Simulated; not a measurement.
**SrCo2P2: what changed settings do**

Aim: change settings of a sound input for SrCo2P2 at random, sound and unsound, see how each run ends, and step back from each failure until it runs.

Method: DFT PBE, scalar-relativistic, plane waves, PAW for the reference; the trials change it, as their inputs show.

2 further runs of the same task are left out: 2 for a broken database entry.

## Step 1: The system as given

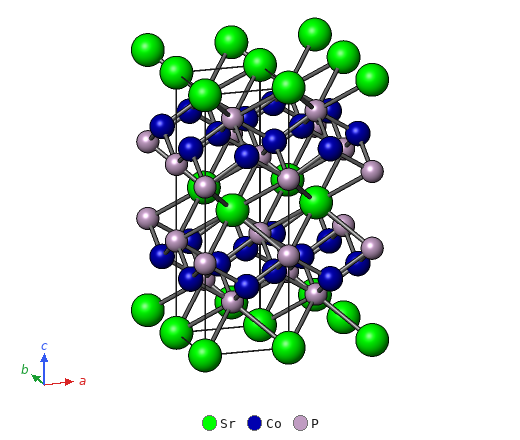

The starting structure, seen slightly off an axis (strontium green, cobalt blue, phosphorus pink). 2×2×1 cells are drawn. Atoms on the faces are drawn again on the opposite ones. The cell drawn here is the conventional one.

Coordinates:

```cif
data_structure
_symmetry_space_group_name_H-M 'I4/mmm'
_symmetry_Int_Tables_number 139
_cell_length_a 3.7940
_cell_length_b 3.7940
_cell_length_c 11.6100
_cell_angle_alpha 90.000
_cell_angle_beta 90.000
_cell_angle_gamma 90.000
_cell_volume 167.12
loop_
_atom_site_label
_atom_site_type_symbol
_atom_site_symmetry_multiplicity
_atom_site_Wyckoff_symbol
_atom_site_fract_x
_atom_site_fract_y
_atom_site_fract_z
_atom_site_occupancy
Sr1 Sr 2 a 0.00000 0.00000 0.00000 1
Co1 Co 4 d 0.00000 0.50000 0.25000 1
P1 P 4 e 0.00000 0.00000 0.35250 1
```

The structure comes from the Crystallography Open Database; it is used as listed.

## Step 2: The reference run

File input.yaml:

```yaml
crystal:
  lattice:
    - [-1.897, 1.897, 5.805]
    - [1.897, -1.897, 5.805]
    - [1.897, 1.897, -5.805]
  atoms:
    - { symbol: Sr, position: [0.0, 0.0, 0.0] }
    - { symbol: Co, position: [0.75, 0.25, 0.5], spin: 3.0 }
    - { symbol: Co, position: [0.25, 0.75, 0.5], spin: 3.0 }
    - { symbol: P, position: [0.3525, 0.3525, 0.0] }
    - { symbol: P, position: [0.6475, 0.6475, 0.0] }
basis:
  ecutwfc: 420
kpoints:
  mp_grid: { grid: [6, 6, 6] }
hamiltonian:
  xc: pbe
scf:
  occupations: { method: gaussian, width: 0.1 }
  lower_state_search: "off"
output:
  forces: true
  stress: true
  eigenvalues: true
  populations: true
magnetization:
  spin_polarized: true
```

Started as:

```sh
$ dft run input.yaml --threads 1 --pin off --max-ram 1331MiB --backend cpu --events-out ev --progress --plain --runs-dir out
```

What it wrote (excerpt; [...] marks lines left out):

```text
Warning: RAYON_NUM_THREADS=1 ignored (pool sized by the plan → 1); use --threads N
[...]
Pseudopotentials: kind: paw
Pseudopotential: Sr, paw, valence charge 10, recommended cutoff 420 eV (normal), Sr.paw
Pseudopotential: Co, paw, valence charge 17, recommended cutoff 420 eV (normal), Co.paw
Pseudopotential: P, paw, valence charge 5, recommended cutoff 420 eV (normal), P.paw
Functional definition: PBE
[...]
Crystal: 5 atoms, lattice volume = 83.560 Å³
Basis set: ecut = 420 eV, 1623 PW (Γ), FFT grids on a1+a3, a2+a3, a3, exchange–correlation on 54×54×90 points (8 copies of the dense FFT grid, shifted against one another)
Bands: 36, of which v1, the nominal top of the filled ones, is band 27 counted from 1 (26 counted from 0)
[...]
  atom   1  Sr     0.00000000     0.00000000     0.00000000
  atom   2  Co     0.00000000     0.00000000     0.00000000
  atom   3  Co    -0.00000000     0.00000000    -0.00000000
  atom   4  P      0.00000000    -0.00000000    -0.58333403
  atom   5  P     -0.00000000    -0.00000000     0.58333403
[...]
--- Stress (GPa, compression-positive) ---
       -2.407976       0.000000      -0.000000
        0.000000      -2.407976       0.000000
       -0.000000      -0.000000      -2.003615
  P = ⅓ Tr σ = -2.2732 GPa (-22.732 kbar)
--- Band table (eV; the first three rows and the last of 60) ---
[...]
--- Löwdin populations: 5 sites ---
  site symbol       q [e]    m [muB]
     0     Sr      8.4310     0.0034
     1     Co     16.6441     0.3299
     2     Co     16.6441     0.3299
     3      P      5.6616     0.0123
     4      P      5.6616     0.0123
  spilling = 0.017736 (of n_electrons = 54.000000)
```

It took 37 s on 1 thread of an x86-64 CPU, shared host; peak memory 0.47 GiB.

Site by site:

```
atom  moment in the atom's sphere (μB)  Löwdin electrons
 Sr1                              0.01              8.43
 Co2                              0.33             16.64
 Co3                              0.33             16.64
  P4                              0.00              5.66
  P5                              0.00              5.66
```

The Löwdin counts miss 0.96 of the 54 electrons, which the atomic orbitals do not span, so they are no charges.

Read-out: -3062.4203 eV/atom at zero smearing, pressure -2.27 GPa, largest force 0.583 eV/Å and no gap on the mesh. Site moments in spheres: Co +0.33 (×2) μB; cell moment 0.67 μB.

These settings were drawn at random to show what each does; none of the numbers is a converged property of the crystal. Energies are extrapolated to zero smearing. Many trials also carry a cap on SCF cycles, which stays when other changes are undone.

## Step 3: Trial 1

File input.yaml:

```yaml
crystal:
  lattice:
    - [-1.897, 1.897, 5.805]
    - [1.897, -1.897, 5.805]
    - [1.897, 1.897, -5.805]
  atoms:
    - { symbol: Sr, position: [0.0, 0.0, 0.0] }
    - { symbol: Co, position: [0.75, 0.25, 0.5], spin: 0.37 }
    - { symbol: Co, position: [0.25, 0.75, 0.5], spin: 0.37 }
    - { symbol: P, position: [0.3525, 0.3525, 0.0] }
    - { symbol: P, position: [0.6475, 0.6475, 0.0] }
basis:
  ecutwfc: 420
kpoints:
  mp_grid: { kspacing: 0.95 }
hamiltonian:
  xc: pbe
scf:
  occupations: { method: gaussian, width: 0.1 }
  max_iter: 30
  convergence: { dr2_threshold: "1e-7 eV" }
  self_checks: high
output:
  forces: true
  stress: true
  eigenvalues: true
  populations: true
magnetization:
  spin_polarized: true
```

Started as:

```sh
$ dft run input.yaml --threads 1 --pin off --max-ram 1331MiB --backend cpu --events-out ev --progress --plain --runs-dir out
```

What it wrote (excerpt; [...] marks lines left out):

```text
Warning: output.stress: scf.convergence.dr2_threshold = 1e-7 eV (the SCF's general default) is looser than the 5e-10 eV advised for a printed stress (1e-10 eV for each atom of the cell: 5). What an SCF threshold leaves in a stress goes as its square root, and in the free energy as the [...]
Warning: RAYON_NUM_THREADS=1 ignored (pool sized by the plan → 1); use --threads N
[...]
Pseudopotentials: kind: paw
Pseudopotential: Sr, paw, valence charge 10, recommended cutoff 420 eV (normal), Sr.paw
Pseudopotential: Co, paw, valence charge 17, recommended cutoff 420 eV (normal), Co.paw
[...]
  atom   4  P      0.00000000    -0.00000000    -0.50458496
  atom   5  P      0.00000000    -0.00000000     0.50458496
[...]
--- Stress (GPa, compression-positive) ---
       -3.604003       0.000000      -0.000000
        0.000000      -3.604003       0.000000
       -0.000000       0.000000      -0.438134
  P = ⅓ Tr σ = -2.5487 GPa (-25.487 kbar)
--- Band table (eV; the first three rows and the last of 12) ---
[...]
--- Löwdin populations: 5 sites ---
  site symbol       q [e]    m [muB]
     0     Sr      8.4174     0.0076
     1     Co     16.6341     0.0726
     2     Co     16.6341     0.0726
     3      P      5.6647     0.0052
     4      P      5.6647     0.0052
  spilling = 0.018240 (of n_electrons = 54.000000)
```

It took 11 s on 1 thread of an x86-64 CPU, shared host; peak memory 0.38 GiB.

The run converges in 19 SCF iterations on 6 irreducible k-points: energy 8.82 meV per atom above the reference, pressure -2.55 GPa, largest force 0.505 eV/Å, no gap on the mesh, cell moment 0.17 μB. It warns that the typed SCF threshold is loose for the stress.

## Step 4: Trial 2

File input.yaml:

```yaml
crystal:
  lattice:
    - [-1.897, 1.897, 5.805]
    - [1.897, -1.897, 5.805]
    - [1.897, 1.897, -5.805]
  atoms:
    - { symbol: Sr, position: [0.0, 0.0, 0.0] }
    - { symbol: Co, position: [0.75, 0.25, 0.5], spin: 0.37 }
    - { symbol: Co, position: [0.25, 0.75, 0.5], spin: 0.37 }
    - { symbol: P, position: [0.3525, 0.3525, 0.0] }
    - { symbol: P, position: [0.6475, 0.6475, 0.0] }
basis: {}
kpoints:
  mp_grid: { grid: [2, 2, 2], shift: [0.5, 0.5, 0.5] }
hamiltonian:
  xc: pbe
  hubbard: { sites: [{ site: 7, l: d, u_eff: 3.0 }], projectors: ortho-atomic }
scf:
  occupations: { method: gaussian, width: 0.1 }
  lower_state_search: "off"
  convergence: { dr2_threshold: "1e-11 eV" }
  max_iter: 57
output:
  forces: true
  stress: true
  eigenvalues: true
  populations: true
magnetization:
  spin_polarized: true
```

Started as:

```sh
$ dft run input.yaml --threads 1 --pin off --max-ram 1331MiB --backend cpu --events-out ev --progress --plain --runs-dir out
```

What it wrote:

```text
Error: invalid value for `hamiltonian.hubbard.sites[].site`: index 7 out of range (n_sites = 5)
```

Run time: 0.24 s. Hardware: 1 thread, shared host; peak memory 0.08 GiB.

The program refuses the input.

## Step 5: Trial 2, with the Hubbard term set back

input.yaml: that of step 4 with these lines changed.

```diff
@@ -16,3 +16,2 @@
   xc: pbe
-  hubbard: { sites: [{ site: 7, l: d, u_eff: 3.0 }], projectors: ortho-atomic }
 scf:
```

Started as:

```sh
$ dft run input.yaml --threads 1 --pin off --max-ram 1331MiB --backend cpu --events-out ev --progress --plain --runs-dir out
```

What it wrote:

```text
Warning: RAYON_NUM_THREADS=1 ignored (pool sized by the plan → 1); use --threads N
basis.fft_grid_basis auto: the FFT boxes are laid along the combinations [[1, 0, 1], [0, 1, 1], [0, 0, 1]] of the cell's own vectors, 3.794, 3.794 and 6.395 Å long. The dense box has 27×27×45 points. Along the cell's own vectors, as sized, it would have 45×45×45, 2.78 times as many. Of the 16 symmetry operations that the crystal satisfies within crystal.symmetry.tolerance (time reversal apart; of a slab, those that keep its plane) the dense box along the cell's own vectors carries 16, and the one as laid loses 12 of those. basis.fft_grid_basis: typed keeps the cell's own vectors: state it where this run's energies or levels are differenced outside the engine with another run's, or held beside a run that keeps those vectors.
Engine: dft, x86_64-unknown-linux-gnu
Pseudopotentials: kind: paw
Pseudopotential: Sr, paw, valence charge 10, recommended cutoff 420 eV (normal), Sr.paw
Pseudopotential: Co, paw, valence charge 17, recommended cutoff 420 eV (normal), Co.paw
Pseudopotential: P, paw, valence charge 5, recommended cutoff 420 eV (normal), P.paw
Functional definition: PBE
  parameter kappa = 0.804
  parameter beta = 0.06672455060314922
  exchange = pbe_x(kappa = kappa, mu = beta*pi^2/3)
  correlation = pbe_c(beta = beta)
Crystal: 5 atoms, lattice volume = 83.560 Å³
Basis set: ecut = 420 eV, 1623 PW (Γ), FFT grids on a1+a3, a2+a3, a3, exchange–correlation on 54×54×90 points (8 copies of the dense FFT grid, shifted against one another)
Bands: 33, of which v1, the nominal top of the filled ones, is band 27 counted from 1 (26 counted from 0)
Symmetry: 16 space group operations
Space group: I4/mmm (ITA 139), of the structure as read, at distance tolerance 4.4e-5 Å
Magnetic group: BNS 139.531 (UNI 1191), of the structure as read, at distance tolerance 4.4e-5 Å
k-points: 3 of 8
Non-local potential: Sr, projectors of the file, l = 0: 3, l = 1: 2, l = 2: 2
Non-local potential: Co, projectors of the file, l = 0: 3, l = 1: 2, l = 2: 3, l = 3: 1
Non-local potential: P, projectors of the file, l = 0: 2, l = 1: 2, l = 2: 2
PAW form: soft (Blöchl's): semilocal exchange-correlation on the pseudo side does not see the compensation charge
PAW one-centre angular grid: Sr, 110 points (default); XC on 64 Gauss nodes
PAW one-centre angular grid: Co, 590 points (default); XC on 64 Gauss nodes
PAW one-centre angular grid: P, 110 points (default); XC on 64 Gauss nodes
Initial density: superposition of atomic densities (chi_scale 0.1, normalization cell, long waves kept (reshape's long-wave potential 0.02 eV rms))
Starting moments: Σ|m| = 0.74 μB on 2 of 5 sites
Initial wavefunctions: pseudopotential atomic-orbital guess
Functional: x = pbe(κ = 0.804, μ = 0.2195149727645171), c = pbe(β = 0.06672455060314922)
SCF iter   1: F=—  HF=-15313.954655 eV  |F-HF|=—  |Δ(HF+E_count)|=         —  Δρ=9.96e-2 (↑9.96e-2 ↓6.38e-2)  dr2=1.69e1  dr2_m=2.80e-1  M=0.000 μB ∫|m|=0.305 μB  β_m=0.30  ethr=3.10e-3  ⟨swp⟩=7.7  Hψ=939  notcnv=0
preconditioner: auto → Resta (q_TF=auto, 2.537 Å⁻¹)  ε∞=9.0  [insulator: Δε(μ)=0.486 eV  Ē_g=8.596 eV  σ=0.100 eV  W_gap=1.00  n_scr=24 (ndim 8)  ℏωp=24.4 eV  f_vac=0.000  D(μ)=0.02/eV (n_scr^D=0)  ε∞_Penn≈9.0]
spin=Collinear: Resta preconditioning applied to the charge; magnetization (m = ρ↑ − ρ↓) channel mixes plain (no charge-response kernel on spin).
SCF iter   2: F=—  HF=-15313.443983 eV  |F-HF|=—  |Δ(HF+E_count)|=   5.11e-1  Δρ=6.30e-2 (↑6.30e-2 ↓6.14e-2)  dr2=1.07e1  dr2_m=1.19e-2  M=0.454 μB ∫|m|=0.536 μB  β_m=0.30  ethr=3.10e-3  ⟨swp⟩=3.8  Hψ=487  notcnv=0  defer=7
SCF iter   3: F=—  HF=-15312.485631 eV  |F-HF|=—  |Δ(HF+E_count)|=   9.58e-1  Δρ=1.45e-2 (↑9.62e-3 ↓1.45e-2)  dr2=3.03e-1  dr2_m=1.32e-2  M=0.598 μB ∫|m|=0.657 μB  β_m=1.00  ethr=3.10e-3  ⟨swp⟩=3.0  Hψ=348  notcnv=0  defer=8
SCF iter   4: F=—  HF=-15312.534898 eV  |F-HF|=—  |Δ(HF+E_count)|=   4.93e-2  Δρ=2.14e-2 (↑2.14e-2 ↓1.39e-2)  dr2=9.31e-1  dr2_m=1.30e-2  M=0.700 μB ∫|m|=0.752 μB  β_m=1.00  ethr=5.62e-4  ⟨swp⟩=2.7  Hψ=392  notcnv=0  defer=8
SCF iter   5: F=—  HF=-15312.490744 eV  |F-HF|=—  |Δ(HF+E_count)|=   4.42e-2  Δρ=1.28e-2 (↑1.28e-2 ↓2.71e-3)  dr2=1.14e-1  dr2_m=4.04e-2  M=0.922 μB ∫|m|=0.970 μB  β_m=1.00  ethr=5.62e-4  ⟨swp⟩=2.0  Hψ=250  notcnv=0  defer=8
SCF iter   6: F=—  HF=-15312.476724 eV  |F-HF|=—  |Δ(HF+E_count)|=   1.40e-2  Δρ=2.47e-3 (↑2.23e-3 ↓2.47e-3)  dr2=2.59e-3  dr2_m=3.67e-3  M=0.983 μB ∫|m|=1.052 μB  β_m=1.00  ethr=2.11e-4  ⟨swp⟩=1.3  Hψ=204  notcnv=0  defer=8
SCF iter   7: F=—  HF=-15312.490154 eV  |F-HF|=—  |Δ(HF+E_count)|=   1.34e-2  Δρ=4.30e-3 (↑3.63e-3 ↓4.30e-3)  dr2=4.39e-2  dr2_m=1.55e-4  M=0.989 μB ∫|m|=1.079 μB  β_m=0.30  ethr=4.79e-6  ⟨swp⟩=2.3  Hψ=386  notcnv=0  defer=8
Mixer restart at iter 7: flushing history
spin-set hold released at iteration 7 (site moments contracting): the magnetisation degrees of freedom join the quasi-Newton model from the next iteration; the mixer history was flushed
SCF iter   8: F=—  HF=-15312.497818 eV  |F-HF|=—  |Δ(HF+E_count)|=   7.66e-3  Δρ=2.79e-3 (↑2.79e-3 ↓8.03e-4)  dr2=3.19e-3  dr2_m=2.12e-3  M=0.998 μB ∫|m|=1.096 μB  β_m=0.38  ethr=4.79e-6  ⟨swp⟩=2.0  Hψ=364  notcnv=0  defer=8
SCF iter   9: F=—  HF=-15312.503621 eV  |F-HF|=—  |Δ(HF+E_count)|=   5.80e-3  Δρ=4.12e-3 (↑1.62e-3 ↓4.12e-3)  dr2=2.18e-2  dr2_m=1.24e-3  M=0.998 μB ∫|m|=1.109 μB  β_m=0.25  ethr=4.79e-6  ⟨swp⟩=2.0  Hψ=377  notcnv=0  defer=8
SCF iter  10: F=—  HF=-15312.507091 eV  |F-HF|=—  |Δ(HF+E_count)|=   3.47e-3  Δρ=2.95e-3 (↑2.95e-3 ↓7.62e-4)  dr2=3.88e-3  dr2_m=2.59e-3  M=1.000 μB ∫|m|=1.128 μB  β_m=0.62  ethr=4.79e-6  ⟨swp⟩=2.0  Hψ=374  notcnv=0  defer=8
SCF iter  11: F=—  HF=-15312.508841 eV  |F-HF|=—  |Δ(HF+E_count)|=   1.75e-3  Δρ=7.57e-4 (↑7.57e-4 ↓4.85e-4)  dr2=8.69e-5  dr2_m=2.90e-4  M=1.000 μB ∫|m|=1.154 μB  β_m=0.60  ethr=4.79e-6  ⟨swp⟩=2.0  Hψ=265  notcnv=0  defer=8
SCF iter  12: F=—  HF=-15312.508942 eV  |F-HF|=—  |Δ(HF+E_count)|=   1.01e-4  Δρ=2.76e-4 (↑2.21e-4 ↓2.76e-4)  dr2=1.38e-4  dr2_m=9.94e-6  M=1.000 μB ∫|m|=1.165 μB  β_m=0.80  ethr=1.61e-7  ⟨swp⟩=2.5  Hψ=366  notcnv=0  defer=8
SCF iter  13: F=—  HF=-15312.508944 eV  |F-HF|=—  |Δ(HF+E_count)|=   1.55e-6  Δρ=4.30e-5 (↑1.84e-5 ↓4.30e-5)  dr2=1.22e-6  dr2_m=5.24e-7  M=1.000 μB ∫|m|=1.165 μB  β_m=0.80  ethr=1.61e-7  ⟨swp⟩=2.0  Hψ=228  notcnv=0  defer=8
SCF iter  14: F=—  HF=-15312.508957 eV  |F-HF|=—  |Δ(HF+E_count)|=   1.35e-5  Δρ=2.49e-5 (↑2.49e-5 ↓1.26e-5)  dr2=9.77e-7  dr2_m=3.46e-8  M=1.000 μB ∫|m|=1.165 μB  β_m=0.90  ethr=2.25e-9  ⟨swp⟩=2.0  Hψ=312  notcnv=0  defer=8
SCF iter  15: F=—  HF=-15312.508957 eV  |F-HF|=—  |Δ(HF+E_count)|=   3.97e-8  Δρ=5.25e-6 (↑5.25e-6 ↓2.78e-6)  dr2=4.78e-8  dr2_m=3.06e-9  M=1.000 μB ∫|m|=1.165 μB  β_m=0.95  ethr=1.81e-9  ⟨swp⟩=1.0  Hψ=189  notcnv=0  defer=8
SCF iter  16: F=—  HF=-15312.508957 eV  |F-HF|=—  |Δ(HF+E_count)|=   1.19e-9  Δρ=1.38e-6 (↑1.38e-6 ↓8.15e-7)  dr2=3.70e-9  dr2_m=1.07e-10  M=1.000 μB ∫|m|=1.165 μB  β_m=0.84  ethr=8.86e-11  ⟨swp⟩=1.8  Hψ=248  notcnv=0  defer=8
SCF iter  17: F=—  HF=-15312.508957 eV  |F-HF|=—  |Δ(HF+E_count)|=  2.66e-10  Δρ=6.26e-7 (↑6.26e-7 ↓4.70e-7)  dr2=9.23e-10  dr2_m=6.66e-12  M=1.000 μB ∫|m|=1.165 μB  β_m=0.82  ethr=6.85e-12  ⟨swp⟩=1.7  Hψ=239  notcnv=0  defer=8
SCF iter  18: F=—  HF=-15312.508957 eV  |F-HF|=—  |Δ(HF+E_count)|=  3.64e-11  Δρ=8.19e-8 (↑8.19e-8 ↓7.01e-8)  dr2=1.75e-11  dr2_m=1.39e-13  M=1.000 μB ∫|m|=1.165 μB  β_m=0.91  ethr=1.71e-12  ⟨swp⟩=1.3  Hψ=195  notcnv=0  defer=8
SCF iter  19: F=-15312.508957 eV  HF=-15312.508957 eV  |F-HF|=5.46e-12  |Δ(HF+E_count)|=  1.82e-12  Δρ=1.10e-8 (↑1.10e-8 ↓6.02e-9)  dr2=1.70e-13  dr2_m=1.93e-14  M=1.000 μB ∫|m|=1.165 μB  ethr=1.00e-12  ⟨swp⟩=13.0  Hψ=1176  notcnv=0
SCF 1 converged in 19 iterations: F = -15312.508957 eV  dr2 = 1.70e-13
SCF converged after 19 iterations
Magnetization: 0.9999 μB (27.5000 up, 26.5000 down)
Absolute magnetization: 1.1652 μB (∫|ρ↑−ρ↓|, with the PAW one-centre terms)
Spin contamination: 0.0157 ħ² per cell (⟨S²⟩ above its minimum at these occupations)
Per-site moments (μB) at R_I (Å): [(0.019024235185844545, 1.312877315604548), (0.4807283206678356, 0.9237392503755983), (0.48072832066783566, 0.9237392503755983), (-0.00901264077140741, 0.9237392503755983), (-0.009012640771407354, 0.9237392503755987)]
Free energy (F): -15312.508957 eV
Harris-Foulkes:  -15312.508957 eV  (|F-HF|=5.46e-12)
Internal energy: -15312.486482 eV  (E = F + TS)
E sigma→0 (E₀):  -15312.497719 eV
Entropy (-TS):   -0.022475 eV (-4.495 meV/atom)
Fermi energy:    11.988632 eV
--- Per-component energies (eV) ---
  E_band       = -714.741076
  E_kinetic    = 1301.169716
  E_local      = -9858.602939  (includes V_loc(G=0)·N_el)
  E_nonlocal   = 1179.759085
  E_hartree    = 4199.447713
  E_xc         = -617.396916
  E_vxc        = -698.213729  (∫ρ·V_xc dr)
  E_paw        = -6866.132732  (= ΣΔE_a)
  E_vpaw       = -1037.748822  (= ΣTr[D̂ρ^β])
  E_aug_tail   = 0.000153  (compensation charges beyond the density's cutoff)
  E_ewald      = -4650.730562
  E_smearing   = -0.022475  (= −TS)
  E_closure    = -0.000000  (closes the sum)
  Σ components = -15312.508957   (vs F -15312.508957, Δ=0.00e0)
--- Forces (eV/Å), atoms counted from 1 ---
  atom   1  Sr     0.00000000     0.00000000     0.00000000
  atom   2  Co     0.00000000     0.00000000     0.00000000
  atom   3  Co    -0.00000000     0.00000000    -0.00000000
  atom   4  P     -0.00000000     0.00000000    -1.38281019
  atom   5  P      0.00000000     0.00000000     1.38281019
  max |Σ_I F_I| component: 4.44e-16 eV/Å
--- Stress (GPa, compression-positive) ---
       -3.090367      -0.000000       0.000000
        0.000000      -3.090367       0.000000
        0.000000       0.000000      -4.247855
  P = ⅓ Tr σ = -3.4762 GPa (-34.762 kbar)
--- Band table (eV; the first three rows and the last of 6) ---
  k-point 0 ↑: bands = ["-83.1053", "-83.1053", "-46.5252", "-46.5252", "-46.4359", "-46.4359", "-46.2651", "-46.2651", "-23.1681", "-5.5073", "-5.5073", "-5.1707", "1.3827", "1.7895", "6.1188", "6.1188", "8.2320", "8.4340", "8.4340", "9.2505", "9.6006", "9.6006", "9.6904", "10.7063", "10.7835", "10.7835", "10.8576", "10.8578", "11.9378", "11.9378", "16.1849", "16.6629", "16.6629"]
  k-point 1 ↑: bands = ["-83.1122", "-83.0984", "-46.5164", "-46.5164", "-46.4429", "-46.4429", "-46.2732", "-46.2574", "-23.2175", "-5.3352", "-5.1774", "-5.1774", "-0.2618", "1.4415", "6.5214", "7.8097", "8.0495", "8.0495", "8.7199", "8.8971", "8.8971", "10.2899", "10.7011", "11.1195", "11.4660", "11.4660", "11.5491", "13.0926", "13.4564", "14.1740", "14.1740", "15.5168", "16.5636"]
  k-point 2 ↑: bands = ["-83.1053", "-83.1053", "-46.4808", "-46.4807", "-46.4797", "-46.4797", "-46.2652", "-46.2652", "-23.1922", "-5.6223", "-5.2321", "-5.1342", "1.0744", "1.1185", "6.3765", "7.1514", "8.0515", "8.2046", "8.3375", "8.6600", "9.8865", "9.9150", "10.1408", "10.2036", "10.3572", "10.8630", "11.9440", "12.7427", "13.5225", "13.6118", "14.5150", "15.7431", "16.5390"]
  k-point 2 ↓: bands = ["-82.5243", "-82.5243", "-45.8563", "-45.8563", "-45.8551", "-45.8551", "-45.8146", "-45.8145", "-23.1827", "-5.5962", "-5.2297", "-5.1180", "1.0704", "1.1095", "6.4011", "7.1722", "8.1986", "8.4089", "8.5666", "8.8543", "10.4343", "10.4449", "10.4893", "10.5682", "10.7567", "11.2248", "12.2484", "13.0216", "13.8288", "13.8369", "14.6693", "15.8101", "16.5802"]
--- Löwdin populations: 5 sites ---
  site symbol       q [e]    m [muB]
     0     Sr      8.4572     0.0465
     1     Co     16.6510     0.4834
     2     Co     16.6510     0.4834
     3      P      5.6673     0.0041
     4      P      5.6673     0.0041
  spilling = 0.016784 (of n_electrons = 54.000000)
```

Run time: 6 s. Hardware: 1 thread of an x86-64 CPU, shared host; peak memory 0.35 GiB.

The run converges in 19 SCF iterations on 3 irreducible k-points: energy 79.3 meV per atom below the reference, pressure -3.48 GPa, largest force 1.383 eV/Å, no gap on the mesh, cell moment 1.00 μB.

(Continued in part 2 of 2.)
